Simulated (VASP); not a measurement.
# A slab model of a single sheet of HfTeSe, part 2 of 3

How does a single sheet of HfTeSe behave as a surface?

VASP 6.6.1; PBEsol; plane waves and PAW (Te, Hf, Se).

So far. Step 2 (Surface relaxation): The run ended after 4 ionic steps, 0.002 eV below its first step, once the forces on the free atoms met EDIFFG = -0.03.

## 3. Potential and states of the slab

A static run writes the electrostatic potential without exchange and correlation (LVHAR), which is flat in the vacuum and gives the level to count from. The dipole correction cancels the field that unlike faces would set up across the vacuum.

Contents of INCAR:

```
SYSTEM = HfTeSe
PREC = Normal
ENCUT = 300
EDIFF = 1E-06
NELM = 120
ISMEAR = 0
SIGMA = 0.05
LREAL = .FALSE.
ALGO = Fast
GGA = PS
NBANDS = 21
LORBIT = 11
LWAVE = .TRUE.
LCHARG = .TRUE.
IDIPOL = 3
LDIPOL = .TRUE.
DIPOL = 0.5 0.5 0.497
LVHAR = .TRUE.
LVACPOTAV = .TRUE.
LELF = .TRUE.
NEDOS = 1500
```

Contents of POSCAR:

```
HfTeSe
1.0
    3.8840129110      0.0000000000      0.0000000000
   -1.9420064550      3.3636538490      0.0000000000
    0.0000000000      0.0000000000     18.2710317100
Te Hf Se
1 1 1
Direct
    0.6666666670      0.3333333330      0.5891367095
    0.0000000000      0.0000000000      0.4894401754
    0.3333333330      0.6666666670      0.4112891502
```

Contents of KPOINTS:

```
Automatic mesh
0
Gamma
9 9 1
0 0 0
```

Contents of KPOINTS_OPT:

```
Line mode
14
Line-mode
Reciprocal
  0.00000000   0.00000000   0.00000000 GAMMA
  0.50000000   0.00000000   0.00000000 M

  0.50000000   0.00000000   0.00000000 M
  0.33333333   0.33333333   0.00000000 K

  0.33333333   0.33333333   0.00000000 K
  0.00000000   0.00000000   0.00000000 GAMMA
```

PAW data sets: Te, Hf and Se (PBE family, release 64).

Run with:

```console
$ mpirun -np 2 vasp_std
```

The program printed:

```text
[banner, memory and clock lines left out]
running    2 mpi-ranks, on    1 nodes
 distrk:  each k-point on    2 cores,    1 groups
 distr:  one band on    1 cores,    2 groups

 POSCAR found type information on POSCAR TeHfSe
 POSCAR found :  3 types and       3 ions
 [... a notice as in an earlier step ...]

 LDA part: xc-table for (Slater+PW92), standard interpolation
|                                                                             |
|           W    W    AA    RRRRR   N    N  II  N    N   GGGG   !!!           |
|           W    W   A  A   R    R  NN   N  II  NN   N  G    G  !!!           |
|           W    W  A    A  R    R  N N  N  II  N N  N  G       !!!           |
|           W WW W  AAAAAA  RRRRR   N  N N  II  N  N N  G  GGG   !            |
|           WW  WW  A    A  R   R   N   NN  II  N   NN  G    G                |
|           W    W  A    A  R    R  N    N  II  N    N   GGGG   !!!           |
|                                                                             |
|     The number of bands has been changed from the values supplied in        |
|     The orbitals not found in the WAVECAR file will be initialized with     |
|     random numbers, which is usually adequate. For correlated               |
|     calculations, however, you should redo the groundstate calculation.     |
|     I found NBANDS = 21. Now, NBANDS = 22.                                  |
|                                                                             |

 POSCAR, INCAR and KPOINTS ok, starting setup
 FFT: planning ... GRIDC
 FFT: planning ... GRID_SOFT
 FFT: planning ... GRID
 WAVECAR not read
 entering main loop
       N       E                     dE             d eps       ncg     rms          rms(c)
DAV:   1     0.594444825628E+02    0.59444E+02   -0.34378E+03   528   0.332E+02
DAV:   2    -0.150824161694E+02   -0.74527E+02   -0.68889E+02   764   0.859E+01
DAV:   3    -0.220964352882E+02   -0.70140E+01   -0.69254E+01   702   0.294E+01
DAV:   4    -0.222714761000E+02   -0.17504E+00   -0.17497E+00   778   0.528E+00
DAV:   5    -0.222726713992E+02   -0.11953E-02   -0.11953E-02   714   0.394E-01    0.119E+01
RMM:   6    -0.211704940249E+02    0.11022E+01   -0.10077E+00   599   0.300E+00    0.648E+00
RMM:   7    -0.210238564180E+02    0.14664E+00   -0.48013E-01   630   0.211E+00    0.124E+00
RMM:   8    -0.210035843103E+02    0.20272E-01   -0.37250E-02   684   0.727E-01    0.395E-01
RMM:   9    -0.210021111479E+02    0.14732E-02   -0.54595E-03   716   0.324E-01    0.211E-01
RMM:  10    -0.210018151261E+02    0.29602E-03   -0.12663E-03   674   0.142E-01    0.798E-02
RMM:  11    -0.210014899318E+02    0.32519E-03   -0.67089E-04   704   0.957E-02    0.336E-02
RMM:  12    -0.210015344884E+02   -0.44557E-04   -0.15020E-04   752   0.423E-02    0.234E-02
RMM:  13    -0.210016356511E+02   -0.10116E-03   -0.11080E-04   723   0.320E-02    0.242E-02
RMM:  14    -0.210017250487E+02   -0.89398E-04   -0.22548E-05   746   0.165E-02    0.108E-02
RMM:  15    -0.210017878279E+02   -0.62779E-04   -0.12516E-05   735   0.112E-02    0.103E-02
RMM:  16    -0.210018090120E+02   -0.21184E-04   -0.50814E-06   735   0.669E-03    0.280E-03
RMM:  17    -0.210018336434E+02   -0.24631E-04   -0.34942E-06   716   0.543E-03    0.425E-03
RMM:  18    -0.210018657511E+02   -0.32108E-04   -0.15233E-06   690   0.369E-03    0.231E-03
RMM:  19    -0.210018981823E+02   -0.32431E-04   -0.10596E-06   661   0.255E-03    0.106E-03
RMM:  20    -0.210019094998E+02   -0.11318E-04   -0.50878E-07   649   0.166E-03    0.620E-04
RMM:  21    -0.210019121010E+02   -0.26012E-05   -0.80932E-08   564   0.825E-04    0.189E-04
RMM:  22    -0.210019125293E+02   -0.42830E-06   -0.13406E-08   517   0.610E-04
|                                                                             |
|           W    W    AA    RRRRR   N    N  II  N    N   GGGG   !!!           |
|           W    W   A  A   R    R  NN   N  II  NN   N  G    G  !!!           |
|           W    W  A    A  R    R  N N  N  II  N N  N  G       !!!           |
|           W WW W  AAAAAA  RRRRR   N  N N  II  N  N N  G  GGG   !            |
|           WW  WW  A    A  R   R   N   NN  II  N   NN  G    G                |
|           W    W  A    A  R    R  N    N  II  N    N   GGGG   !!!           |
|                                                                             |
|     Did not find any points to average over, which means that no vacuum     |
|     field-free region was found. Please increase the size of  your cell     |
|     in the dimension of the dipole correction to obtain accurate            |
|     workfunction values.                                                    |
|                                                                             |

   1 F= -.21001913E+02 E0= -.21000804E+02  d E =-.221615E-02
 Start KPOINTS_OPT (optional k-point list driver)
k-point batch [1-12\42]
       N       E                     dE             ncg
DAV:   1    -0.284567443813E+03   -0.18674E+04      528
DAV:   2    -0.115472464817E+04   -0.87016E+03      720
DAV:   3    -0.125103342525E+04   -0.96309E+02      698
DAV:   4    -0.125326000936E+04   -0.22266E+01      722
DAV:   5    -0.125327079212E+04   -0.10783E-01      742
DAV:   6    -0.125327136956E+04   -0.57744E-03      736
DAV:   7    -0.125327137417E+04   -0.46084E-05      736
DAV:   8    -0.125327137428E+04   -0.11348E-06      536
[...]
k-point batch [37-42\42]
       N       E                     dE             ncg
DAV:   1     0.166425121617E+04   -0.37373E+03      264
DAV:   2     0.123207433821E+04   -0.43218E+03      362
DAV:   3     0.118347765662E+04   -0.48597E+02      314
DAV:   4     0.118234203944E+04   -0.11356E+01      380
DAV:   5     0.118233607225E+04   -0.59672E-02      350
DAV:   6     0.118233575363E+04   -0.31862E-03      398
DAV:   7     0.118233575106E+04   -0.25656E-05      360
DAV:   8     0.118233575099E+04   -0.68693E-07      244
 writing wavefunctions
```

Elapsed: 33 s, on 2 MPI ranks of AMD EPYC 7R43, shared host; peak memory 0.25 GiB.

From OUTCAR (step 3):

```text
The static configuration has the point symmetry C_3v.

 Found     12 irreducible k-points:

   k-points           NKPTS =     12   k-points in BZ     NKDIM =     12   number of bands    NBANDS=     22

   NELECT =      16.0000    total number of electrons

 dipolmoment           0.000000      0.000000      0.003263 electrons x Angstroem

 E-fermi :  -1.4808

 k-point     1 :       0.0000    0.0000    0.0000
  band No.  band energies     occupation
    ...
      2     -12.9545      2.00000
      3      -6.3087      2.00000
      4      -4.5930      2.00000
      5      -4.5930      2.00000
      6      -3.1885      2.00000
      7      -1.4529      0.43033
      8      -1.4529      0.43020
      9      -0.7610      0.00000
     10      -0.7610      0.00000
     11      -0.2433      0.00000
    ...

 k-point     2 :       0.1111    0.0000    0.0000
  band No.  band energies     occupation
    ...
      4      -4.9346      2.00000
      5      -4.5535      2.00000
      6      -2.9554      2.00000
      7      -2.5391      2.00000
      8      -1.9518      2.00000
      9      -0.7353      0.00000
     10      -0.2301      0.00000
     11       0.1632      0.00000
     12       1.8945      0.00000
     13       2.5798      0.00000
    ...

  Total       -1.4607391     -1.4607391     -0.0932596     -0.0000000      0.0000000      0.0000000
  in kB       -9.8045625     -9.8045625     -0.6259636     -0.0000000      0.0000000      0.0000000
  external PRESSURE =      -6.7450295 kB  Pullay stress =       0.0000000 kB

 POSITION                                       TOTAL-FORCE (eV/Angst)
 -----------------------------------------------------------------------------------
      1.94201      1.12122     10.76414        -0.000000      0.000000     -0.029539
      0.00000      0.00000      8.94258         0.000000      0.000000      0.019132
     -0.00000      2.24244      7.51468        -0.000000      0.000000      0.010407
 -----------------------------------------------------------------------------------
    total drift:                                0.000007      0.000004     -0.000236

  FREE ENERGIE OF THE ION-ELECTRON SYSTEM (eV)
  ---------------------------------------------------
  free  energy   TOTEN  =       -21.0019125293 eV

  energy  without entropy=      -20.9996963771  energy(sigma->0) =      -21.00080445

 vacuum level on the upper side and lower side of the slab         3.335         3.289

 total charge
# of ion       s       p       d       tot
------------------------------------------
    1        1.377   2.039   0.031   3.447
    2        0.466   0.540   1.914   2.920
    3        1.457   2.413   0.028   3.898
--------------------------------------------------
tot          3.300   4.991   1.973  10.264

[... 6 parts as in an earlier step ...]

[... 6 further parts left out ...]
```

Numbers from this step:

```yaml
electronic_cycles: 22
fermi_energy: -1.481 eV
dos_at_the_fermi_level: 1.465 states/eV/cell
dipole_moment: 0, 0, 0.003263 e·Å
vacuum_levels: 3.335, 3.289 eV
work_functions_of_the_upper_and_lower_face: 4.816, 4.770 eV
```

The electronic bands at the labelled points (eV, zero at the Fermi level; # counts the bands kept):

```csv
point,#3,#4,#5,#6,#7,#8,#9,#10
Γ,-3.11,-1.71,0.03,0.03,0.72,0.72,1.24,3.33
M,-3.06,-3.00,-2.05,-1.34,0.01,2.28,2.29,3.78
K,-3.94,-2.75,-2.63,-2.34,1.32,1.86,2.10,3.66
Γ,-3.11,-1.71,0.03,0.03,0.72,0.72,1.24,3.33
```

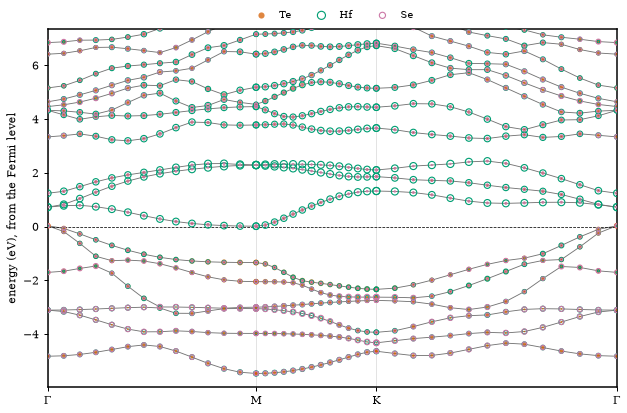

Electronic bands along the path; dots are coloured as in the legend, and their area grows with the weight.

The density of states has structure finer than the step of the table below, so its rows give means over 1 eV, whole bins alone (the curve runs from -12.0 to 7.90 eV). Peaks (eV: height): total -3.9: 8.14, -3.2: 7.33, -3.1: 10.0, 2.3: 9.75; Te s -11.2: 1.26, -11.0: 1.61, -10.7: 2.56, -10.6: 2.54; Te p -4.0: 1.07, -2.1: 1.45, -1.7: 1.42, -1.3: 1.42; Hf s -5.3: 0.447, -4.9: 0.609, -4.7: 0.453, -4.4: 0.555; Hf p -4.0: 0.535, 6.6: 0.464, 6.8: 0.437, 7.6: 0.514.

Means over bins of 0.067 eV. Table of density of states by energy, zero at the Fermi level; means over each step; 7 of 8 lines; values in states/eV/cell:

```
energy (eV)   total     Te s     Te p     Hf s     Hf p     Hf d     Se s
        -11    1.87     1.18  0.00989   0.0291   0.0369   0.0486   0.0249
        -10   0.124   0.0838   6.0e-4   3.9e-4  0.00235  0.00478   3.8e-5
         -9       0        0        0        0        0        0        0
         -8       0        0        0        0        0        0        0
         -7       0        0        0        0        0        0        0
         -6  9.4e-4   1.0e-5   8.8e-5   1.5e-4   2.5e-6   8.2e-5   5.0e-6
         -5    1.51   0.0248    0.125    0.237   0.0134    0.126   0.0150
         -4    2.68   0.0262    0.288   0.0988    0.145    0.322   0.0218
         -3    3.82  0.00956    0.445   0.0222    0.117    0.849   0.0118
         -2    2.38   0.0259    0.694   0.0214    0.112    0.298  0.00545
         -1    1.47  0.00765    0.443  0.00782   0.0691    0.168  0.00167
          0   0.698  0.00240   0.0649   0.0170  0.00798    0.324  0.00233
          1    1.80  0.00299   0.0954   0.0232   0.0178     1.07  0.00262
          2    3.66  0.00720    0.174   0.0664   0.0200     2.53   5.2e-4
          3    1.05   0.0103   0.0308   0.0118   0.0148    0.470   0.0371
          4    3.10   0.0345    0.161    0.130   0.0557     1.22   0.0378
          5    2.85   0.0466   0.0942    0.145   0.0723    0.431   0.0466
          6    3.33   0.0447    0.126    0.132    0.142    0.188   0.0296
          7    3.91   0.0353    0.109   0.0622    0.209    0.154   0.0227
```

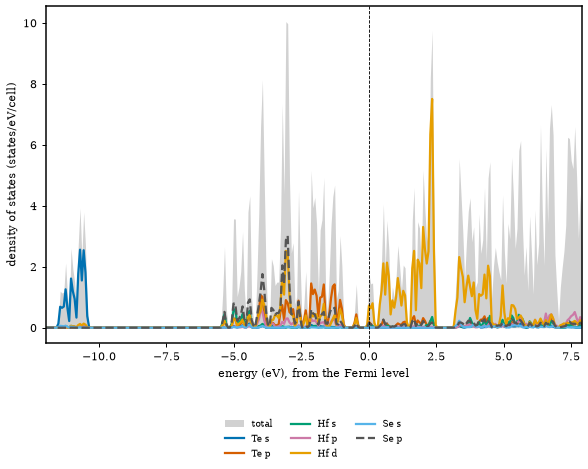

Density of states against energy.

Zero at the Fermi level. The planar average of the electrostatic potential by height:

| height (Å) | planar average of the electrostatic potential (eV) |
| --- | --- |
| 0 | 4.78 |
| 2 | 4.77 |
| 4 | 4.77 |
| 6 | 4.35 |
| 8 | -7.82 |
| 10 | -5.38 |
| 12 | 3.16 |
| 14 | 4.81 |
| 16 | 4.82 |
| 18 | 4.80 |

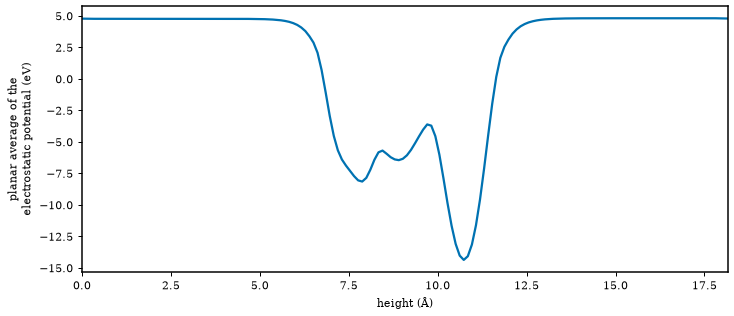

Planar average of the electrostatic potential, plotted against height.

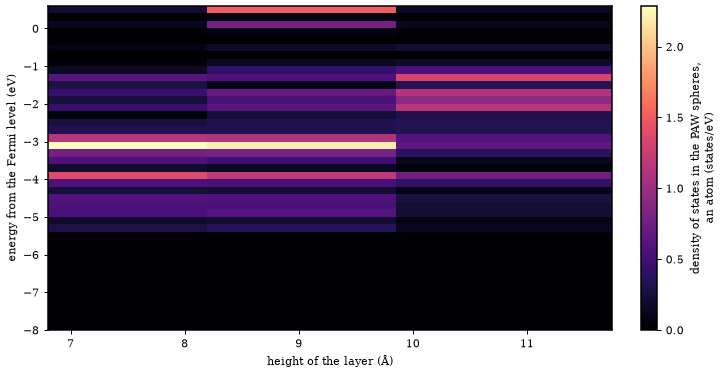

Density of states in the PAW spheres, an atom over height of the layer and energy from the Fermi level.

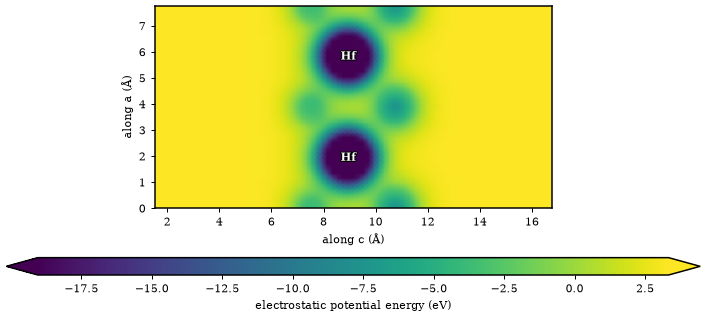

Electrostatic potential energy in the ca plane at fractional y = 0.000, with atoms of Hf within 0.2 Å of it. With pseudopotentials it is smooth inside the atoms' cores, unlike the true potential. The map starts off the cell's origin, so that atoms lie inside it. The far vacuum is left out of the map.

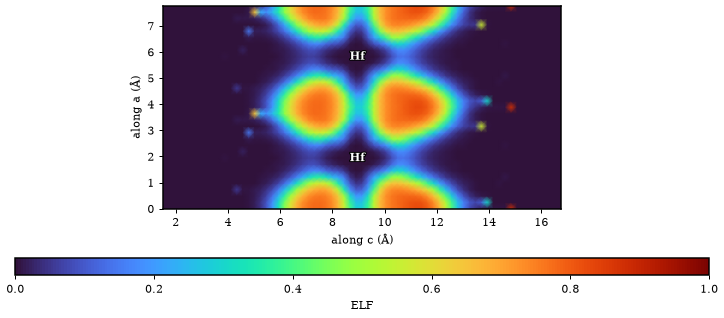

ELF in the ca plane at fractional y = 0.000, with atoms of Hf within 0.2 Å of it. It is the smooth field of the valence electrons, not physical close to the nuclei. The map starts off the cell's origin, so that atoms lie inside it. The far vacuum is left out of the map.

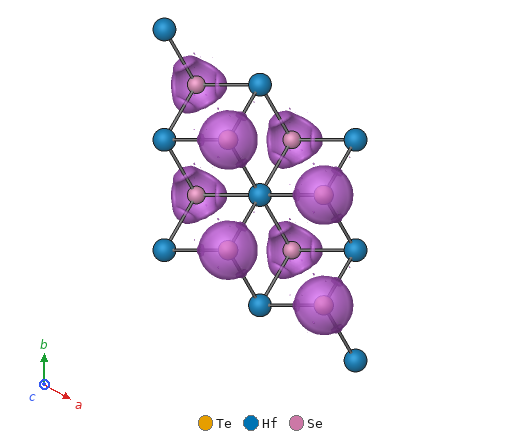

Surface of ELF = 0.85. 2×2×1 cells are drawn.

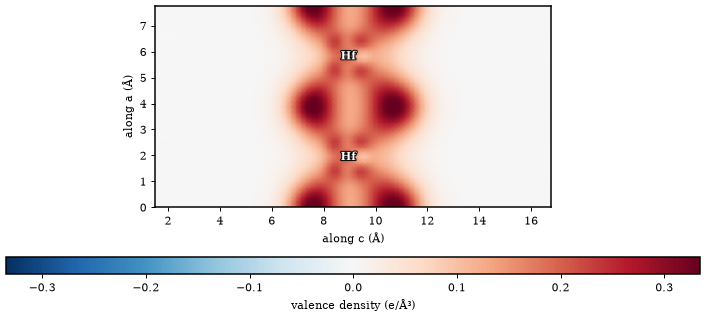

Valence density in the ca plane at fractional y = 0.000, with atoms of Hf within 0.2 Å of it. It is the smooth field of the valence electrons, not physical close to the nuclei. The map starts off the cell's origin, so that atoms lie inside it. The far vacuum is left out of the map.

The map of layer states is cut here 0.5 eV above the Fermi level, so it leaves out the states above that.

The vacuum level lies 4.82 eV above the Fermi level at the upper face; the two faces differ by 0.05 eV, the step that the slab's dipole of 0.003 e·Å makes.

The program found no field-free point at its default tolerance, but its printed level agrees with the flat part of the planar average.

On this mesh the fine structure of the density of states is sampling noise, and high empty states may be cut by the number of bands.

## 4. Tunnelling image, filled states within 1 eV

A partial density over this window, at constant height above the top atom, is the Tersoff-Hamann picture of a tunnelling image.

Contents of INCAR:

```
SYSTEM = HfTeSe
PREC = Normal
ENCUT = 300
EDIFF = 1E-05
NELM = 120
ISMEAR = 0
SIGMA = 0.05
LREAL = .FALSE.
ALGO = Fast
GGA = PS
NBANDS = 22
LWAVE = .FALSE.
LCHARG = .FALSE.
ISTART = 1
LPARD = .TRUE.
NBMOD = -3
EINT = -1 0
LSEPB = .FALSE.
LSEPK = .FALSE.
```

POSCAR is that of step 3.

KPOINTS is that of step 3.

The run starts from files that an earlier step left in the folder.

Run with:

```console
$ mpirun -np 2 vasp_std
```

The program printed:

```text
[banner, memory and clock lines left out]
running    2 mpi-ranks, on    1 nodes
 distrk:  each k-point on    2 cores,    1 groups
 distr:  one band on    1 cores,    2 groups

 POSCAR found type information on POSCAR TeHfSe
 POSCAR found :  3 types and       3 ions
|                                                                             |
|               ----> ADVICE to this user running VASP <----                  |
|                                                                             |
|     You enforced a specific xc type in the INCAR file but a different       |
|     [... a line on the potential file left out ...]
|     I HOPE YOU KNOW WHAT YOU ARE DOING!                                     |
|                                                                             |

 LDA part: xc-table for (Slater+PW92), standard interpolation
 found WAVECAR, reading the header
 POSCAR, INCAR and KPOINTS ok, starting setup
 FFT: planning ... GRIDC
 FFT: planning ... GRID_SOFT
 FFT: planning ... GRID
 reading WAVECAR
 the WAVECAR file was read successfully
Calculating partial charge density.
NDMOD =  -3
Energy range w.r.t. Fermi energy from INCAR:   -1.000   0.000
Efermi =   -1.481
No KPOINTS given: use all of them.

*****************************************************
* Parameters from pardens
*****************************************************

NBMOD is set to  -3
Selected energy range (EINT)   -2.4808  -1.4808
Selected all k-points to calculate charge density.
k-point no.    1; bands inside the range    0

k-point no.    2; bands inside the range    1
   8
k-point no.    3; bands inside the range    0

k-point no.    4; bands inside the range    0

k-point no.    5; bands inside the range    0

k-point no.    6; bands inside the range    0

k-point no.    7; bands inside the range    0

k-point no.    8; bands inside the range    0

k-point no.    9; bands inside the range    0

k-point no.   10; bands inside the range    0

k-point no.   11; bands inside the range    0

k-point no.   12; bands inside the range    0

Finished calculating partial charge density.
VASP will stop now.
```

It took 2.4 s on 2 MPI ranks; 3.3 s of CPU time.

Parts of OUTCAR (step 4):

```text
The static configuration has the point symmetry C_3v.

 Found     12 irreducible k-points:

   NELECT =      16.0000    total number of electrons

[... 8 parts as in an earlier step ...]
```

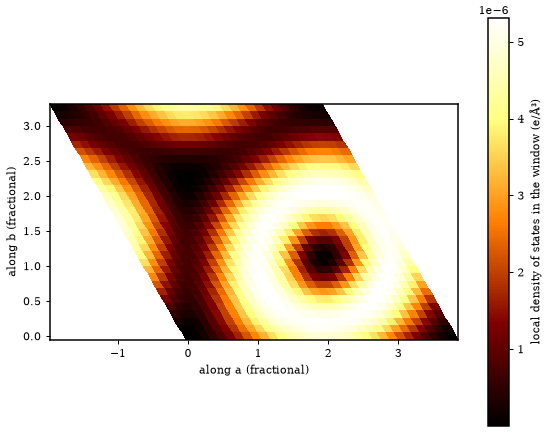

Local density of states in the window along a and b. Constant height, 2.5 Å above the top atom.

(Part 2 of 3 ends here.)

[Lines on the potential files, build, host, timing and source positions are cut from VASP's logs without a mark.]

[Logs are printed without paths, hosts, clocks, repeated set-up lines and the standing remarks that a program may print on its own settings, such as how far it seeks lower states.]

[Hosts, paths, dates, database ids (printed as entryN), source tags and the programs' standing remarks are cut or masked in the printed files.]

[Runs that stopped without an error message from VASP are left out.]

[In band tables of VASP the shares of atoms and orbitals are scaled to a sum of 1 inside the atoms' spheres.]
